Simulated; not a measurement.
# Cost against accuracy in the optics of Ga2O3

Settings are changed, step by step, from a base run on Ga2O3.

Program: an electronic-structure code. Level of theory: DFT, PBE, plane-wave PAW, default files, scalar-relativistic, independent-particle optical response without local fields. Results are calculated unless marked as measured.

## Step 1: Starting point

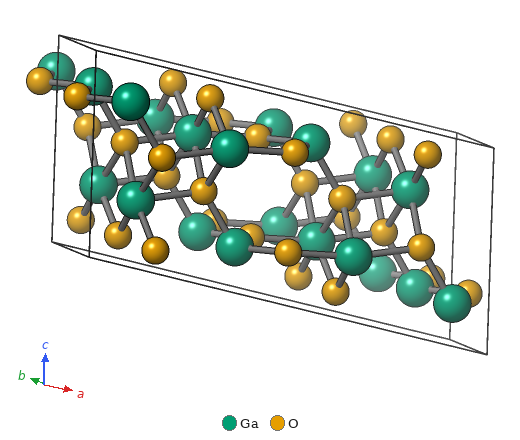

The starting structure, seen slightly off an axis (gallium teal, oxygen orange). 1×2×1 cells are drawn. This picture shows the conventional cell, with its axes. Some periodic images of atoms are drawn too.

Coordinates:

```cif
data_structure
_symmetry_space_group_name_H-M 'P 1'
_symmetry_Int_Tables_number 1
_cell_length_a 6.2930
_cell_length_b 6.2930
_cell_length_c 5.7981
_cell_angle_alpha 103.414
_cell_angle_beta 103.414
_cell_angle_gamma 27.928
_cell_volume 104.42
loop_
_atom_site_label
_atom_site_type_symbol
_atom_site_fract_x
_atom_site_fract_y
_atom_site_fract_z
_atom_site_occupancy
Ga1 Ga 0.34134 0.34134 0.68598 1
Ga2 Ga 0.65866 0.65866 0.31402 1
Ga3 Ga 0.90950 0.90950 0.20540 1
Ga4 Ga 0.09050 0.09050 0.79460 1
O5 O 0.50410 0.50410 0.74340 1
O6 O 0.49590 0.49590 0.25660 1
O7 O 0.82670 0.82670 0.43680 1
O8 O 0.17330 0.17330 0.56320 1
O9 O 0.83550 0.83550 0.89020 1
O10 O 0.16450 0.16450 0.10980 1
```

## Step 2: Spectrum

With the density converged, the vertical transitions are summed over the zone.

Contents of input.yaml:

```yaml
crystal:
  lattice:
    - [6.107, -1.51855, 0.0]
    - [6.107, 1.51855, 0.0]
    - [-1.3859888959, 0.0, 5.630008738]
  atoms:
    - { symbol: Ga, position: [0.34134, 0.34134, 0.68598] }
    - { symbol: Ga, position: [0.65866, 0.65866, 0.31402] }
    - { symbol: Ga, position: [0.9095, 0.9095, 0.2054] }
    - { symbol: Ga, position: [0.0905, 0.0905, 0.7946] }
    - { symbol: O, position: [0.5041, 0.5041, 0.7434] }
    - { symbol: O, position: [0.4959, 0.4959, 0.2566] }
    - { symbol: O, position: [0.8267, 0.8267, 0.4368] }
    - { symbol: O, position: [0.1733, 0.1733, 0.5632] }
    - { symbol: O, position: [0.8355, 0.8355, 0.8902] }
    - { symbol: O, position: [0.1645, 0.1645, 0.1098] }
kpoints:
  mp_grid: { grid: [8, 8, 4] }
scf:
  occupations: { method: fixed }
hamiltonian:
  xc: pbe
  pseudopotentials: { kind: paw }
output:
  optics:
    e_range: [0, 12]
    de: 0.05
    sigma: 0.1
    nscf_kmesh: { grid: [8, 8, 6] }
    bands: { spectra_wanted_up_to: 12 }
```

Command:

```console
dft run input.yaml --threads 4 --pin off --max-ram 8192MiB --backend cpu --events-out ev --progress --plain --runs-dir out
```

Numbers of over 12 decimals in the logs are rounded to 6 here.

What it wrote:

```text
[...]
Crystal: 10 atoms, lattice volume = 104.423 Å³
Basis set: ecut = 420 eV, 2037 PW (Γ), FFT grids on a1−a2, a2, a3
Bands: 54, of which v1, the nominal top of the filled ones, is band 44 counted from 1 (43 counted from 0)
[...]
Space group: C2/m (ITA 12), of the structure as read, at distance tolerance 4.7e-5 Å
k-points: 78 of 256
[...]
preconditioner: auto → Resta (q_TF=auto, 2.652 Å⁻¹)  ε∞=4.7  [insulator: Δε(μ)=2.437 eV  Ē_g=17.838 eV  n_scr=34 (ndim 8)  ℏωp=34.1 eV  f_vac=0.014  ε∞_Penn≈4.7]
[...]
SCF 1 converged in 11 iterations: F = -18539.972368 eV  dr2 = 5.28e-12
[...]
SCF converged after 11 iterations
Free energy (F): -18539.972368 eV
[...]
Fermi energy:    8.221538 eV
[...]
(head of the table of spectra)
# eps_inf(xx yy zz) = 4.086627 4.167835 4.162992
# eps_inf_bands = all
# eps_inf_summed_bands(xx yy zz) = 3.888958 3.967574 3.962587
# eps_inf_completed(xx yy zz) = 4.086627 4.167835 4.162992
# k_sum = mesh_cells
# eps2_relative_error = 0.0011
# eps_inf_relative_error = 0.0048
# f_sum_n_eff(xx yy zz) = 30.259198 30.346777 30.169424 of n_electrons = 88.000000
# f_sum_n_eff_momentum_only(xx yy zz) = 29.242563 29.240345 29.162401
# n_bands = 75
# n_bands_set_by = photon_energy
# valid_up_to_ev = 21.611336
# evaluated_top_ev = 43.900000
# all_electron_strengths = true
# band_completion = completed
# lanczos_steps = 7
# wanted_up_to_ev = 12.000000
# change_inside_cells = 0.0004 (estimated)
```

Elapsed: 2.9 min, on 4 threads of Arm Neoverse V1, shared host; peak memory 3.9 GiB.

This step gave:

| Quantity | Value |
| --- | --- |
| electronic dielectric constant ε∞, mean over x, y and z (by symmetry where fewer were run) | 4.139 |
| absorption onset, first axis (α over 10⁴ cm⁻¹, or the direct gap if that lies higher) | 2.684 eV |
| main peak of Im epsilon, first axis | 9.535 eV |
| photocurrent from vertical transitions in a film 500 nm thick on a perfect mirror (two passes), AM1.5G, no front reflection, all carriers collected | 3.917 mA/cm² |
| least direct gap on the mesh | 2.455 eV |
| bands summed | 75 |
| spectra valid up to | 21.61 eV |
| program's estimate of the k-sum error in Im epsilon | 0.11 % |
| electrons in the f-sum | 30.26 |

The Im ε has structure finer than the step of the table below, so its rows give means over 1 eV, whole bins alone (the curve runs from 0 to 12 eV). Peaks (eV: height): E ∥ x 9.6: 3.91; E ∥ y 8.7: 4.82, 10.4: 6.48; E ∥ z 7.3: 5.17, 9.4: 4.63.

Im ε against photon energy; means over each step:

| photon energy (eV) | E ∥ x | E ∥ y | E ∥ z |
| --- | --- | --- | --- |
| 1 | 0 | 0 | 0 |
| 2 | 0.00197 | 1.6e-5 | 0.0148 |
| 3 | 0.596 | 0.123 | 0.680 |
| 4 | 1.09 | 1.01 | 0.974 |
| 5 | 1.38 | 1.48 | 1.37 |
| 6 | 1.84 | 1.96 | 1.81 |
| 7 | 2.70 | 2.29 | 3.62 |
| 8 | 2.95 | 3.10 | 3.41 |
| 9 | 3.74 | 4.68 | 3.57 |
| 10 | 3.62 | 5.49 | 3.66 |
| 11 | 3.30 | 4.11 | 2.94 |

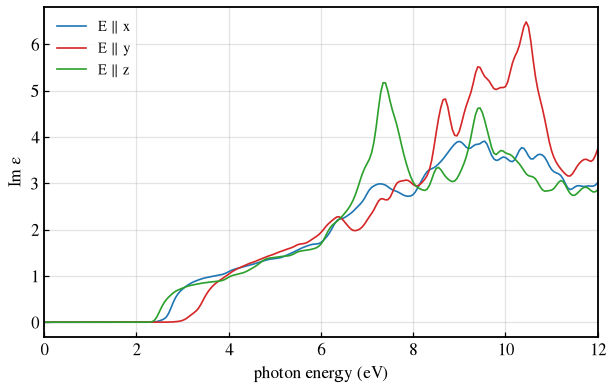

Im ε, plotted against photon energy.

## Step 3: Norm-conserving files

Another family of potentials for the same physics.

This step: DFT, PBE, plane waves, norm-conserving files, scalar-relativistic, independent-particle optical response without local fields.

input.yaml, as its differences from that of step 2:

```diff
@@ -22,3 +22,3 @@
   xc: pbe
-  pseudopotentials: { kind: paw }
+  pseudopotentials: { kind: nc }
 output:
```

What it wrote:

```text
basis.fft_grid_basis auto: the FFT boxes are laid along the combinations [[1, -1, 0], [0, 1, 0], [0, 0, 1]] of the cell's own vectors, 3.037, 6.293 and 5.798 Å long. The dense box has 36×75×72 points. Along the cell's own vectors, as sized, it would have 75×75×72, 2.08 times as many. Of the 4 symmetry operations that the crystal satisfies within crystal.symmetry.tolerance (time reversal apart; of a slab, those that k [...]
Engine: dft, aarch64-unknown-linux-gnu
Pseudopotentials: kind: nc
Pseudopotential: Ga, nc, valence charge 13, recommended cutoff 1088.45545 eV (normal), Ga.nc.paw
Pseudopotential: O, nc, valence charge 6, recommended cutoff 1240 eV (normal), O.nc.paw
Functional definition: PBE
  parameter kappa = 0.804
  parameter beta = 0.066725
  exchange = pbe_x(kappa = kappa, mu = beta*pi^2/3)
  correlation = pbe_c(beta = beta)
Crystal: 10 atoms, lattice volume = 104.423 Å³
Basis set: ecut = 1240 eV, 10329 PW (Γ), FFT grids on a1−a2, a2, a3
Bands: 54, of which v1, the nominal top of the filled ones, is band 44 counted from 1 (43 counted from 0)
Symmetry: 4 space group operations
Space group: C2/m (ITA 12), of the structure as read, at distance tolerance 4.7e-5 Å
k-points: 78 of 256
Non-local potential: Ga, projectors of the file, l = 0: 2, l = 1: 2, l = 2: 2
Non-local potential: O, projectors of the file, l = 0: 2, l = 1: 2, l = 2: 1
Initial density: superposition of atomic densities (chi_scale 0.1, normalization cell, long waves kept (reshape's long-wave potential 0.04 eV rms))
Initial wavefunctions: pseudopotential atomic-orbital guess
Functional: x = pbe(κ = 0.804, μ = 0.219515), c = pbe(β = 0.066725)
SCF iter   1: F=—  HF=-11113.988281 eV  |F-HF|=—  |Δ(HF+E_count)|=         —  Δρ=9.11e-2  dr2=4.85e0  ethr=3.10e-3  ⟨swp⟩=5.4  Hψ=14964  notcnv=0  defer=604
preconditioner: auto → Resta (q_TF=auto, 2.652 Å⁻¹)  ε∞=4.3  [insulator: Δε(μ)=2.664 eV  Ē_g=18.633 eV  n_scr=34 (ndim 8)  ℏωp=34.1 eV  f_vac=0.000  ε∞_Penn≈4.3]
SCF iter   2: F=—  HF=-11112.594795 eV  |F-HF|=—  |Δ(HF+E_count)|=    1.39e0  Δρ=4.04e-2  dr2=1.00e0  ethr=3.10e-3  ⟨swp⟩=2.6  Hψ=7895  notcnv=0  defer=618
SCF iter   3: F=—  HF=-11112.404219 eV  |F-HF|=—  |Δ(HF+E_count)|=   1.91e-1  Δρ=1.17e-2  dr2=1.30e-1  ethr=1.14e-3  ⟨swp⟩=2.1  Hψ=7024  notcnv=0  defer=622
SCF iter   4: F=—  HF=-11112.399097 eV  |F-HF|=—  |Δ(HF+E_count)|=   5.12e-3  Δρ=4.46e-3  dr2=1.36e-2  ethr=1.47e-4  ⟨swp⟩=2.0  Hψ=7444  notcnv=0  defer=624
SCF iter   5: F=—  HF=-11112.406174 eV  |F-HF|=—  |Δ(HF+E_count)|=   7.08e-3  Δρ=1.75e-3  dr2=2.09e-3  ethr=1.55e-5  ⟨swp⟩=2.1  Hψ=7500  notcnv=0  defer=624
SCF iter   6: F=—  HF=-11112.406287 eV  |F-HF|=—  |Δ(HF+E_count)|=   1.13e-4  Δρ=6.24e-4  dr2=2.14e-4  ethr=2.38e-6  ⟨swp⟩=2.0  Hψ=7489  notcnv=0  defer=624
SCF iter   7: F=—  HF=-11112.406605 eV  |F-HF|=—  |Δ(HF+E_count)|=   3.18e-4  Δρ=1.17e-4  dr2=9.00e-6  ethr=2.43e-7  ⟨swp⟩=2.0  Hψ=7647  notcnv=0  defer=623
SCF iter   8: F=—  HF=-11112.406976 eV  |F-HF|=—  |Δ(HF+E_count)|=   3.71e-4  Δρ=6.91e-5  dr2=3.73e-6  ethr=1.02e-8  ⟨swp⟩=2.0  Hψ=7459  notcnv=0  defer=313
SCF iter   9: F=—  HF=-11112.406976 eV  |F-HF|=—  |Δ(HF+E_count)|=   4.80e-7  Δρ=1.34e-5  dr2=1.16e-7  ethr=4.24e-9  ⟨swp⟩=2.1  Hψ=6484  notcnv=0  defer=314
SCF iter  10: F=-11112.406976 eV  HF=-11112.406976 eV  |F-HF|=9.68e-9  |Δ(HF+E_count)|=   1.18e-7  Δρ=3.15e-6  dr2=6.96e-9  ethr=1.14e-10  ⟨swp⟩=10.7  Hψ=15004  notcnv=0
SCF 1 converged in 10 iterations: F = -11112.406976 eV  dr2 = 6.96e-9
NSCF: frozen V_eff on 114 k-points
```

Wall time 6.1 min (4 threads); peak memory 5.3 GiB.

The column dr2 measures how far the density is from self-consistency, as an energy; F and HF (Harris–Foulkes) agree once it is small.

The run was cut off at the time limit after its SCF cycle had converged; no result of it is taken.

## Step 4: Summary of results

| Property | Result |
| --- | --- |
| electronic dielectric constant ε∞, mean over x, y and z (by symmetry where fewer were run) (independent particles) | 4.14 |
| absorption onset, first axis (α over 10⁴ cm⁻¹, or the direct gap if that lies higher) | 2.68 eV |
| main peak of Im epsilon, first axis | 9.53 eV |
| photocurrent from vertical transitions in a film 500 nm thick on a perfect mirror (two passes), AM1.5G, no front reflection, all carriers collected | 3.92 mA/cm² |

In words: The absorption coefficient passes 10⁴ cm⁻¹ at 2.68 eV, inside the visible range. Excitons and phonon-assisted transitions are missing, and so are local fields; PBE gaps are as a rule too small, which pulls the onset down and ε∞ up. In the base run ε includes the program's bounded estimate of what the bands above those summed add. Besides steps told in other documents, this task had 2 steps that ran out of time; those not told in a step above aren't shown.

[Logs are printed without paths, hosts, clocks, repeated set-up lines and the standing remarks that a program may print on its own settings, such as how far it seeks lower states.]

[Hosts, paths, dates, database ids (printed as entryN), source tags and the programs' standing remarks are cut or masked in the printed files.]
